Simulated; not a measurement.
# C2H4F2Si: molecular dynamics (part 1 of 2)

- system: C2H4F2Si, SMILES FC1C[SiH]1F
- method: RKS BLYP-d4/6-31G*

The geometry comes from this level: PBE0-D4/def2-TZVP. Figures and captions count atoms from 1; the log counts them from 0 in places.

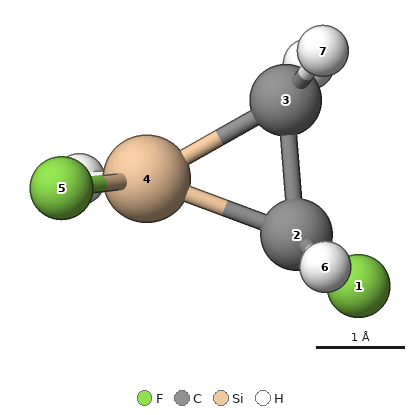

The structure as given in the input (ball-and-stick view, seen at a tilt; atoms are numbered from 1 in the order of the input). Bond lengths as drawn: C–C 1.55 Å, C–F 1.37 Å, C–H 1.09 Å, C–Si 1.83 to 1.84 Å, F–Si 1.59 Å and H–Si 1.47 Å.

Input:
```yaml
crystal:
  periodic: [false, false, false]
  atoms:
    - {symbol: F, position_ang: [0.013453, -0.639234, 1.981705]}
    - {symbol: C, position_ang: [0.039515, 0.225004, 0.917746]}
    - {symbol: C, position_ang: [0.904922, -0.195364, -0.293774]}
    - {symbol: Si, position_ang: [-0.879067, 0.010090, -0.659974]}
    - {symbol: F, position_ang: [-1.447960, 1.287962, -1.421180]}
    - {symbol: H, position_ang: [0.238591, 1.241747, 1.253693]}
    - {symbol: H, position_ang: [1.737861, 0.445802, -0.562794]}
    - {symbol: H, position_ang: [1.182462, -1.249298, -0.270163]}
    - {symbol: H, position_ang: [-1.701175, -1.172908, -0.962559]}
basis:
  gaussian: {orbitals: "6-31G*"}
hamiltonian: {xc: {name: BLYP}, dispersion: d4}
md: {timestep: 1 fs, n_steps: 20, ensemble: nvt_nose_hoover, temperature: 1500, initial_velocities: maxwell_boltzmann, seed: 527}
```

Command:
```bash
dft run in.yaml --threads 2 --pin off --events-out ev --progress --plain --max-ram 4352MiB
```

Log:
```
Functional definition: BLYP
  name "BLYP"
  cite "Becke, Phys. Rev. A 38, 3098 (1988) doi:10.1103/PhysRevA.38.3098"
  cite "Lee, Yang & Parr, Phys. Rev. B 37, 785 (1988) doi:10.1103/PhysRevB.37.785"
  parameter beta = 0.0042
  parameter a = 0.04918
  parameter b = 0.132
  parameter c = 0.2533
  parameter d = 0.349
  exchange = b88_x(beta = beta)
  correlation = lyp_c(a = a, b = b, c = c, d = d)
964 factors; their error is unknown
mean field evaluation 1: about -15439.3751 eV, gradient 6.2e1 eV
mean field evaluation 2: about -15419.3251 eV, gradient 1.0e2 eV
mean field evaluation 4: about -15447.7896 eV, gradient 1.0e1 eV
mean field evaluation 8: about -15447.9796 eV, gradient 2.0e-1 eV
mean field evaluation 16: about -15447.8914 eV, gradient 5.6e-4 eV
mean field -15447.89139287 eV, -567.6995377310 hartree, gradient 3.8e-5 eV, S^2 0.000000; 0 other end points of the search recorded, 0 dependent functions left out
the calculation of the forces begins
reference -15447.89166761 eV, -567.6995478275 hartree; 24, 24 occupied and 63, 63 virtual orbitals, 964 factors
md step     0: t =     0.00 fs  T =  1500.0 K  F+E_penalty+E_count = -15448.26181904 eV  E_kin = 1.357230 eV  conserved = -15446.90458906 eV  (28 SCF iters)
these checks for a lower state are left out or cut short: starts, cluster_reference, orbital_swaps, neighbouring_geometries, increment
964 factors; their error is unknown
mean field -15447.80877697 eV, -567.6965016529 hartree, gradient 1.1e-5 eV, S^2 0.000000; 0 other end points of the search recorded, 0 dependent functions left out
[... from here on the field's lines of each further geometry are left out, up to the last ...]
md step     1: t =     1.00 fs  T =  1411.5 K  F+E_penalty+E_count = -15448.17940380 eV  E_kin = 1.277137 eV  conserved = -15446.90226886 eV  (30 SCF iters, 5 dispersion substeps)
md step     2: t =     2.00 fs  T =  1221.3 K  F+E_penalty+E_count = -15448.00348598 eV  E_kin = 1.105082 eV  conserved = -15446.89842332 eV  (31 SCF iters, 5 dispersion substeps)
md step     3: t =     3.00 fs  T =   995.3 K  F+E_penalty+E_count = -15447.79592274 eV  E_kin = 0.900595 eV  conserved = -15446.89539826 eV  (31 SCF iters, 5 dispersion substeps)
md step     4: t =     4.00 fs  T =   791.3 K  F+E_penalty+E_count = -15447.60898517 eV  E_kin = 0.715995 eV  conserved = -15446.89315573 eV  (32 SCF iters, 5 dispersion substeps)
md step     5: t =     5.00 fs  T =   649.5 K  F+E_penalty+E_count = -15447.47982512 eV  E_kin = 0.587718 eV  conserved = -15446.89240972 eV  (32 SCF iters, 5 dispersion substeps)
md step     6: t =     6.00 fs  T =   581.5 K  F+E_penalty+E_count = -15447.41970093 eV  E_kin = 0.526175 eV  conserved = -15446.89400895 eV  (30 SCF iters, 5 dispersion substeps)
md step     7: t =     7.00 fs  T =   563.5 K  F+E_penalty+E_count = -15447.40534001 eV  E_kin = 0.509875 eV  conserved = -15446.89617931 eV  (31 SCF iters, 5 dispersion substeps)
md step     8: t =     8.00 fs  T =   568.9 K  F+E_penalty+E_count = -15447.40867937 eV  E_kin = 0.514756 eV  conserved = -15446.89493177 eV  (31 SCF iters, 5 dispersion substeps)
md step     9: t =     9.00 fs  T =   615.9 K  F+E_penalty+E_count = -15447.44836043 eV  E_kin = 0.557320 eV  conserved = -15446.89242235 eV  (32 SCF iters, 5 dispersion substeps)
md step    10: t =    10.00 fs  T =   730.5 K  F+E_penalty+E_count = -15447.55451319 eV  E_kin = 0.660995 eV  conserved = -15446.89539682 eV  (32 SCF iters, 5 dispersion substeps)
md step    11: t =    11.00 fs  T =   869.2 K  F+E_penalty+E_count = -15447.68383200 eV  E_kin = 0.786433 eV  conserved = -15446.89994315 eV  (31 SCF iters, 5 dispersion substeps)
md step    12: t =    12.00 fs  T =   959.6 K  F+E_penalty+E_count = -15447.76583673 eV  E_kin = 0.868232 eV  conserved = -15446.90097862 eV  (31 SCF iters, 5 dispersion substeps)
md step    13: t =    13.00 fs  T =   974.5 K  F+E_penalty+E_count = -15447.77688737 eV  E_kin = 0.881786 eV  conserved = -15446.89941837 eV  (32 SCF iters, 5 dispersion substeps)
md step    14: t =    14.00 fs  T =   934.0 K  F+E_penalty+E_count = -15447.73651510 eV  E_kin = 0.845067 eV  conserved = -15446.89675698 eV  (32 SCF iters, 5 dispersion substeps)
md step    15: t =    15.00 fs  T =   879.5 K  F+E_penalty+E_count = -15447.68383449 eV  E_kin = 0.795765 eV  conserved = -15446.89438468 eV  (31 SCF iters, 5 dispersion substeps)
md step    16: t =    16.00 fs  T =   848.1 K  F+E_penalty+E_count = -15447.65386775 eV  E_kin = 0.767362 eV  conserved = -15446.89384547 eV  (32 SCF iters, 5 dispersion substeps)
md step    17: t =    17.00 fs  T =   846.7 K  F+E_penalty+E_count = -15447.65348756 eV  E_kin = 0.766088 eV  conserved = -15446.89581182 eV  (50 SCF iters, 5 dispersion substeps)
md step    18: t =    18.00 fs  T =   844.4 K  F+E_penalty+E_count = -15447.65292454 eV  E_kin = 0.763988 eV  conserved = -15446.89848802 eV  (31 SCF iters, 5 dispersion substeps)
md step    19: t =    19.00 fs  T =   805.0 K  F+E_penalty+E_count = -15447.61534326 eV  E_kin = 0.728380 eV  conserved = -15446.89769395 eV  (31 SCF iters, 5 dispersion substeps)
the calculation of the forces begins
reference -15447.19023449 eV, -567.6737706360 hartree; 24, 24 occupied and 63, 63 virtual orbitals, 964 factors
964 factors; their error is unknown
mean field evaluation 192: about -15447.2741 eV, gradient 9.3e-1 eV
mean field -15447.18995681 eV, -567.6737604313 hartree, gradient 3.6e-5 eV, S^2 0.000000; 1 other end points of the search recorded, 0 dependent functions left out
the calculation of the forces begins
reference -15447.19023449 eV, -567.6737706360 hartree; 24, 24 occupied and 63, 63 virtual orbitals, 964 factors
md step    20: t =    20.00 fs  T =   743.5 K  F+E_penalty+E_count = -15447.55426781 eV  E_kin = 0.672726 eV  conserved = -15446.89344546 eV  (29 SCF iters, 5 dispersion substeps)
```

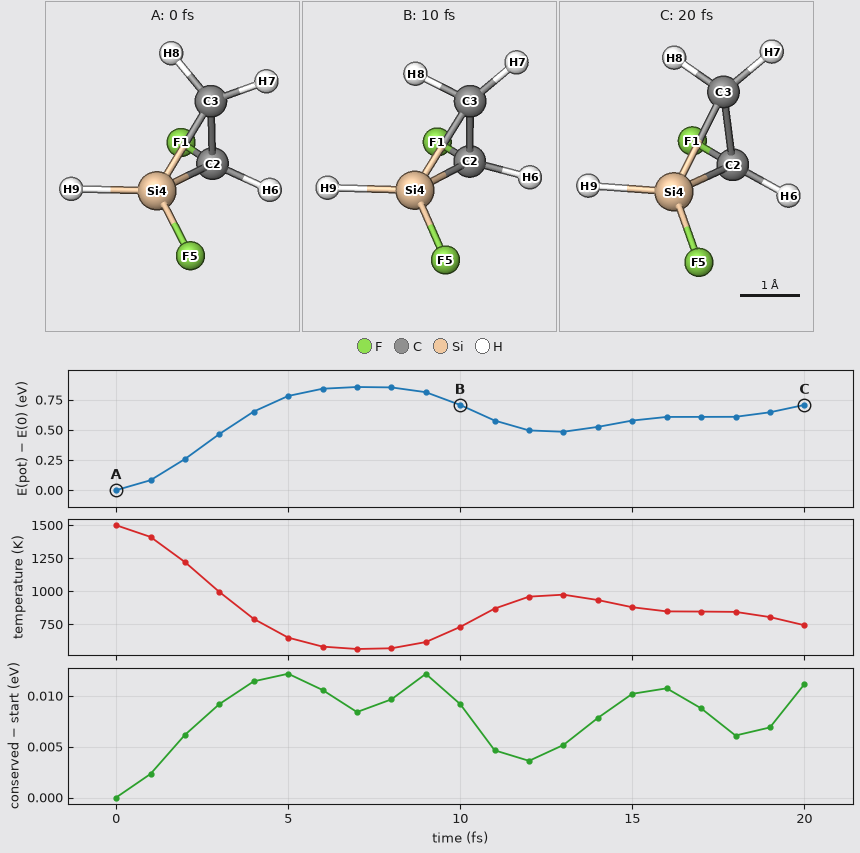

Frames of the molecular dynamics (ball-and-stick, seen at a tilt) above the curves, on which the letters mark them. The trajectory kept here has 21 frames over 20 fs. The temperature starts at 1500 K, ranges from 564 to 1500 K and averages 858 K over the second half. The potential energy ends 0.708 eV above its first value. The conserved quantity stays within 0.012 eV. After an unweighted best fit of the last frame on the first, the root-mean-square displacement is 0.22 Å, and H7 has moved furthest (0.43 Å).

```
Total energy: -15447.55454550 eV, -567.6871588185 hartree
Atom 0 at     0.012124    -0.705106     2.005542 Å, force    -0.301799     1.152647     0.165253 eV/Å
Atom 1 at     0.083646     0.308024     1.023687 Å, force    -0.033496    -2.441599    -3.009996 eV/Å
Atom 2 at     1.028362    -0.296970    -0.271705 Å, force    -2.029606     2.844138     1.114286 eV/Å
Atom 3 at    -0.857915     0.072737    -0.689880 Å, force     1.512165     0.379678     1.430322 eV/Å
Atom 4 at    -1.595646     1.297435    -1.509577 Å, force     0.435088    -0.531373     0.250282 eV/Å
Atom 5 at     0.193775     1.354896     1.322875 Å, force     0.664837    -0.159221     0.539676 eV/Å
Atom 6 at     2.070889    -0.000441    -0.308613 Å, force     0.174573     0.799141    -0.514077 eV/Å
Atom 7 at     1.026714    -1.346361    -0.271966 Å, force    -0.285657    -1.988038     0.359377 eV/Å
Atom 8 at    -1.611132    -1.203765    -0.759401 Å, force    -0.136105    -0.055373    -0.335124 eV/Å
Dipole moment:     0.119350    -0.009226    -0.113603 e Å
```

Trajectory as extended XYZ (Å, eV, eV/Å), 21 frames, from step=0 to step=20:
```
9
Properties=species:S:1:pos:R:3:forces:R:3 step=0 time_fs=0.0 energy=-15448.26182 temperature=1500.0
F     0.0135   -0.6392    1.9817   -0.1033  -0.6310   0.7781
C     0.0395    0.2250    0.9177    0.0130   0.3852   0.0562
C     0.9049   -0.1954   -0.2938    0.4385  -0.0930  -0.2279
Si   -0.8791    0.0101   -0.6600   -0.2989  -0.6938   0.0668
F    -1.4480    1.2880   -1.4212   -0.4607   1.0157  -0.6208
H     0.2386    1.2417    1.2537    0.0856   0.3934   0.0991
H     1.7379    0.4458   -0.5628    0.3017   0.2027  -0.1215
H     1.1825   -1.2493   -0.2702    0.1570  -0.3141   0.0149
H    -1.7012   -1.1729   -0.9626   -0.1329  -0.2651  -0.0450
9
Properties=species:S:1:pos:R:3:forces:R:3 step=1 time_fs=1.0 energy=-15448.17940 temperature=1411.5
F     0.0145   -0.6391    1.9797   -0.1364  -0.7808   0.7184
C     0.0450    0.2169    0.9017   -0.0962   0.6599   1.1473
C     0.8977   -0.1823   -0.2718    1.1176  -1.9391  -0.9606
Si   -0.8750    0.0102   -0.6598   -0.5275  -0.1041  -0.2134
F    -1.4555    1.2903   -1.4263   -0.3813   0.7276  -0.4685
H     0.2803    1.2108    1.2710   -0.0482   0.6170  -0.0388
H     1.7584    0.4052   -0.5513    0.4554   0.3716  -0.1073
H     1.1416   -1.2908   -0.2863   -0.1180   0.9090   0.0697
H    -1.6918   -1.1695   -0.9176   -0.2654  -0.4612  -0.1467
9
Properties=species:S:1:pos:R:3:forces:R:3 step=2 time_fs=2.0 energy=-15448.00349 temperature=1221.3
F     0.0154   -0.6393    1.9781   -0.1720  -0.9113   0.6660
C     0.0504    0.2094    0.8866   -0.2599   1.1503   2.4063
C     0.8914   -0.1708   -0.2505    1.9289  -3.1672  -1.9524
Si   -0.8711    0.0102   -0.6597   -0.7897   0.3763  -0.5164
F    -1.4632    1.2930   -1.4316   -0.2908   0.4373  -0.3112
H     0.3215    1.1857    1.2880   -0.2290   0.6472  -0.2249
H     1.7832    0.3682   -0.5408    0.3711   0.3598  -0.0164
H     1.0996   -1.3235   -0.3018   -0.2166   1.6727   0.1694
H    -1.6849   -1.1704   -0.8741   -0.3420  -0.5651  -0.2203
9
Properties=species:S:1:pos:R:3:forces:R:3 step=3 time_fs=3.0 energy=-15447.79592 temperature=995.3
F     0.0163   -0.6399    1.9767   -0.2057  -1.0123   0.6269
C     0.0556    0.2028    0.8734   -0.4736   1.7586   3.7152
C     0.8866   -0.1618   -0.2308    2.8420  -3.8403  -3.0687
Si   -0.8675    0.0104   -0.6598   -1.0849   0.7063  -0.8117
F    -1.4711    1.2959   -1.4371   -0.1954   0.1583  -0.1568
H     0.3605    1.1668    1.3028   -0.4432   0.5485  -0.4302
H     1.8116    0.3346   -0.5304    0.0851   0.2396   0.1300
H     1.0555   -1.3403   -0.3156   -0.1863   1.9843   0.2626
H    -1.6813   -1.1768   -0.8326   -0.3380  -0.5430  -0.2673
9
Properties=species:S:1:pos:R:3:forces:R:3 step=4 time_fs=4.0 energy=-15447.60899 temperature=791.3
F     0.0170   -0.6411    1.9758   -0.2344  -1.0782   0.6025
C     0.0604    0.1976    0.8633   -0.7145   2.3449   4.8846
C     0.8841   -0.1559   -0.2136    3.6737  -4.1096  -4.1124
Si   -0.8643    0.0109   -0.6601   -1.3850   0.8884  -1.0583
F    -1.4790    1.2989   -1.4427   -0.1013  -0.0992  -0.0119
H     0.3952    1.1532    1.3135   -0.6543   0.4217  -0.6003
H     1.8408    0.3034   -0.5188   -0.2606   0.1139   0.2760
H     1.0096   -1.3381   -0.3270   -0.0700   1.9171   0.3181
H    -1.6809   -1.1884   -0.7937   -0.2536  -0.3989  -0.2984
9
Properties=species:S:1:pos:R:3:forces:R:3 step=5 time_fs=5.0 energy=-15447.47983 temperature=649.5
F     0.0176   -0.6429    1.9751   -0.2570  -1.1089   0.5916
C     0.0647    0.1942    0.8570   -0.9263   2.7894   5.7029
C     0.8845   -0.1533   -0.1997    4.1911  -4.0178  -4.8667
Si   -0.8616    0.0116   -0.6609   -1.6414   0.9647  -1.2164
F    -1.4871    1.3019   -1.4482   -0.0134  -0.3287   0.1179
H     0.4238    1.1436    1.3184   -0.8228   0.3444  -0.6867
H     1.8676    0.2732   -0.5046   -0.5231   0.0468   0.3683
H     0.9631   -1.3175   -0.3353    0.1065   1.4836   0.3148
H    -1.6830   -1.2038   -0.7577   -0.1136  -0.1736  -0.3258
9
Properties=species:S:1:pos:R:3:forces:R:3 step=6 time_fs=6.0 energy=-15447.41970 temperature=581.5
F     0.0181   -0.6452    1.9747   -0.2728  -1.1054   0.5921
C     0.0682    0.1932    0.8553   -1.0392   3.0103   6.0010
C     0.8884   -0.1539   -0.1897    4.2268  -3.4920  -5.1516
Si   -0.8594    0.0127   -0.6620   -1.8051   0.9940  -1.2603
F    -1.4951    1.3046   -1.4538    0.0642  -0.5267   0.2290
H     0.4444    1.1373    1.3168   -0.9197   0.3540  -0.6628
H     1.8893    0.2434   -0.4868   -0.6149   0.0543   0.3781
H     0.9175   -1.2827   -0.3405    0.3150   0.6350   0.2323
H    -1.6862   -1.2209   -0.7248    0.0457   0.0764  -0.3578
```

The run behind this (9 atoms in its input) took 33 s of wall time on 2 threads of Arm Neoverse V1. The host was shared with other jobs. The program was a development build.
